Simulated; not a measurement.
# AgI: 7 runs along one coordinate

System: AgI (Fm-3m, 2 atoms in the cell).
Method: DFT, PBEsol, all-electron LAPW, Dirac equation with spin-orbit coupling; levels at fixed fractional wave vectors of a strained or displaced cell.

The 7 runs differ only in the geometry, by an even scaling of the cell at fixed fractional positions. The structure derives from an entry of the Crystallography Open Database.

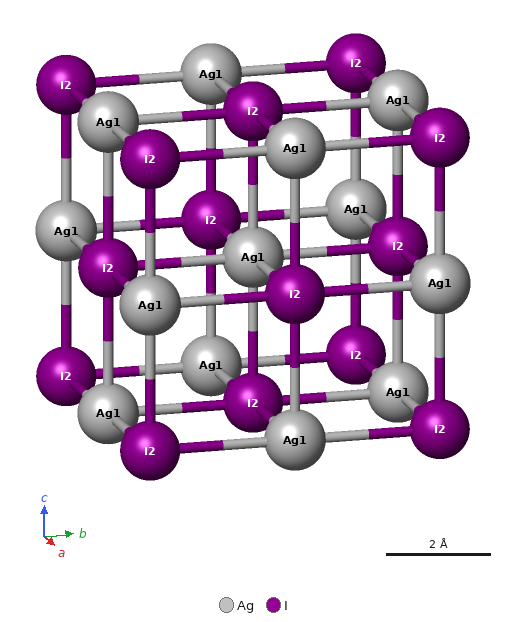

Figure 1. The structure of run 4 (ball-and-stick view of the cell 4 times as large as that of the calculation, set on its symmetry axes, seen slightly off an axis; atoms are numbered from 1 in the order of the input).

## Input of run 4
```yaml
crystal:
  lattice:
    - [2.92327881781, 2.92327881781, 0.0]
    - [-2.92327881781, 2.92327881781, 0.0]
    - [0.0, 2.92327881781, 2.92327881781]
  atoms:
    - { symbol: Ag, position: [0.5, 0.5, 0.0] }
    - { symbol: I, position: [0.0, 0.0, 0.0] }
kpoints:
  mp_grid: { grid: [12, 12, 12] }
scf:
  occupations: { method: fermi_dirac, width: 0.01 }
  convergence: { dr2_threshold: 1.0e-10 }
hamiltonian:
  xc: pbesol
  pseudopotentials: { kind: all_electron, lapw: { basis_error: 0.0005 } }
magnetization:
  noncollinear: true
  spin_orbit: true
output:
  forces: true
  stress: true
  eigenstates:
    kpoints:
      - [0.0, 0.0, 0.0]
      - [-0.5, 0.5, 0.0]
      - [-0.5, -0.5, -0.5]
      - [0.0, 0.0, -0.5]
      - [0.5, 0.0, 0.0]
      - [0.0, 0.5, 0.5]
      - [0.0, -0.5, 0.0]
      - [0.5, 0.0, 0.5]
  eigenvalues: true
```

Command:
```bash
dft run input.yaml --threads 1 --pin off --max-ram 3072MiB --backend cpu --events-out ev --progress --plain --runs-dir out
```

Run 6 differs from it as follows:
```diff
-    - [2.92327881781, 2.92327881781, 0.0]
-    - [-2.92327881781, 2.92327881781, 0.0]
-    - [0.0, 2.92327881781, 2.92327881781]
+    - [2.99259828379, 2.99259828379, 0.0]
+    - [-2.99259828379, 2.99259828379, 0.0]
+    - [0.0, 2.99259828379, 2.99259828379]
```

## Results, with one run withheld

| run | volume per atom (Å³) | free energy per atom, from the lowest run given (meV) | pressure (GPa) |
| --- | --- | --- | --- |
| 1 | 22.144 | 172.16 | 14.92 |
| 2 | 23.200 | 90.69 | 10.00 |
| 3 | 24.003 | 48.34 | 6.99 |
| 4 | 24.981 | 15.11 | 4.02 |
| 5 | 25.789 | 0.00 | 2.05 |
| 6 | 26.801 | ? | ? |
| 7 | 28.160 | 2.16 | −1.97 |

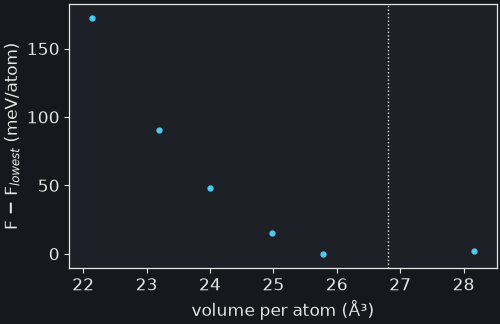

Figure 2. Free energy per atom of the runs given; the dotted line marks run 6.

Fit the runs given and predict run 6.

A cubic polynomial in V^(−2/3) (the Birch–Murnaghan form), fitted to the 6 runs given, misses them by at most 0.03 meV per atom. With x = V^(−2/3) − 0.11826 Å⁻², it reads F = 26.296 + 9979.4 x + 7.9001e+05 x² + 4.3707e+06 x³ (meV per atom). At run 6 it gives −6.41 meV per atom, and the run itself gives −6.43. The slope of the fit gives a pressure −dF/dV of 0.05 GPa there, and the run prints 0.06 GPa. The fit has its minimum at 26.833 Å³ per atom, where V d²F/dV² gives 46.4 GPa: the bulk modulus at this level, since symmetry fixes the shape and the positions.

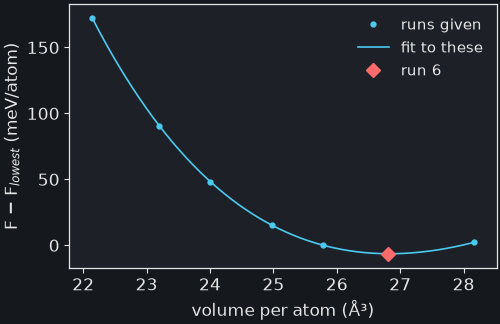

Figure 3. The fit and the withheld run.

## Output, shortened to warnings, some set-up lines, iterations and results (run 6)
```
Basis set: ecut = 229.55954559844963 eV, 411 PW (Γ), exchange–correlation at level 2
Symmetry: 48 space group operations + 48 with time reversal
k-points: 72 of 1728
Initial density: superposition of atomic densities (chi_scale 0.1, normalization cell, long waves kept (reshape's long-wave potential 0.00 eV rms))
[...]
SCF iter   1: F=—  HF=-338254.314286 eV  |F-HF|=—  |Δ(HF+E_count)|=         —  Δρ=1.05e-2  dr2=1.07e-1  dr2_m=0.00e0 (ungated)  ethr=2.41e-4  |M|=0.00e0 ∫|m|=0.00e0 μB  …
SCF iter   2: F=—  HF=-338254.213068 eV  |F-HF|=—  |Δ(HF+E_count)|=   1.01e-1  Δρ=4.26e-3  dr2=1.04e-2  dr2_m=0.00e0 (ungated)  ethr=2.37e-5  |M|=0.00e0 ∫|m|=0.00e0 μB  …
SCF iter   3: F=—  HF=-338254.207892 eV  |F-HF|=—  |Δ(HF+E_count)|=   5.18e-3  Δρ=2.62e-3  dr2=3.22e-3  dr2_m=0.00e0 (ungated)  ethr=2.37e-5  |M|=0.00e0 ∫|m|=0.00e0 μB  …
SCF iter   4: F=—  HF=-338254.206565 eV  |F-HF|=—  |Δ(HF+E_count)|=   1.33e-3  Δρ=4.58e-4  dr2=6.58e-5  dr2_m=0.00e0 (ungated)  ethr=7.32e-6  |M|=0.00e0 ∫|m|=0.00e0 μB  …
SCF iter   5: F=—  HF=-338254.206598 eV  |F-HF|=—  |Δ(HF+E_count)|=   3.31e-5  Δρ=6.71e-5  dr2=1.99e-6  dr2_m=0.00e0 (ungated)  ethr=1.49e-7  |M|=0.00e0 ∫|m|=0.00e0 μB  …
SCF iter   6: F=—  HF=-338254.206599 eV  |F-HF|=—  |Δ(HF+E_count)|=   3.21e-7  Δρ=1.43e-5  dr2=1.24e-7  dr2_m=0.00e0 (ungated)  ethr=4.53e-9  |M|=0.00e0 ∫|m|=0.00e0 μB  …
SCF iter   7: F=—  HF=-338254.206599 eV  |F-HF|=—  |Δ(HF+E_count)|=   4.48e-8  Δρ=1.60e-6  dr2=1.25e-9  dr2_m=0.00e0 (ungated)  ethr=2.82e-10  |M|=0.00e0 ∫|m|=0.00e0 μB  …
SCF iter   8: F=-338254.206599 eV  HF=-338254.206599 eV  |F-HF|=2.91e-10  |Δ(HF+E_count)|=   1.86e-9  Δρ=3.65e-7  dr2=5.79e-11  dr2_m=0.00e0 (ungated)  ethr=6.04e-12 …
SCF 1 converged in 8 iterations: F = -338254.206599 eV  dr2 = 5.79e-11
NSCF: frozen V_eff on 8 k-points
SCF converged after 8 iterations
Magnetization: |M| = 0.0000 μB,  M = (+0.0000, +0.0000, +0.0000) μB
Absolute magnetization: 0.0000 μB (∫|m|)
  site 0: m = (+0.0000, +0.0000, +0.0000) μB, |m| = 0.0000 μB  (R = 1.52 Å)
  site 1: m = (+0.0000, +0.0000, +0.0000) μB, |m| = 0.0000 μB  (R = 1.47 Å)
Free energy (F): -338254.206599 eV
Harris-Foulkes:  -338254.206599 eV  (|F-HF|=2.91e-10)
Internal energy: -338254.206598 eV  (E = F + TS)
E sigma→0 (E₀):  -338254.206598 eV
Entropy (-TS):   -0.000001 eV (-0.000 meV/atom)
Fermi energy:    12.281740 eV
--- Per-component energies (eV) ---
  E_band       = -1590.892038
  E_kinetic    = 356541.004861
  E_xc         = -8861.558680
  E_electrostatic = -685933.652779  (all electrons and nuclei)
  E_smearing   = -0.000001  (= −TS)
  E_closure    = 0.000000  (closes the sum)
  E_atoms      = -338248.842716  (free atoms, spherical and without spin; not in F)
  Σ components = -338254.206599   (vs F -338254.206599, Δ=0.00e0)
  Basis errors (estimates in eV, not in F): energy 1.8e-4 per atom: plane waves 1.7e-4 (9.2e-5 summed), levels above the bands 0.0e0, relativity 4.2e-8, radial functions 1.0e-5, core shells 1.1e-7; eigenvalues (radial functions only) 8.3e-7; not estimated: angular momenta, meshes, grids; target …
--- Forces (eV/Å), atoms counted from 1 ---
  atom   1  Ag     0.00000000     0.00000000     0.00000000
  atom   2  I     -0.00000000     0.00000000    -0.00000000
  max |Σ_I F_I| component: 1.04e-25 eV/Å
--- Stress (GPa, compression-positive) ---
        0.059064       0.000000       0.000000
        0.000000       0.059064      -0.000000
        0.000000      -0.000000       0.059064
  P = ⅓ Tr σ = 0.0591 GPa (0.591 kbar)
```

Run times: 7 timed runs behind this (inputs of 2 atoms) needed 88 s to 1.7 min of wall time each (median 97 s), on one thread of Intel Xeon 6975P-C (Granite Rapids). The hosts were shared, so the times are rough. The program was a development build.
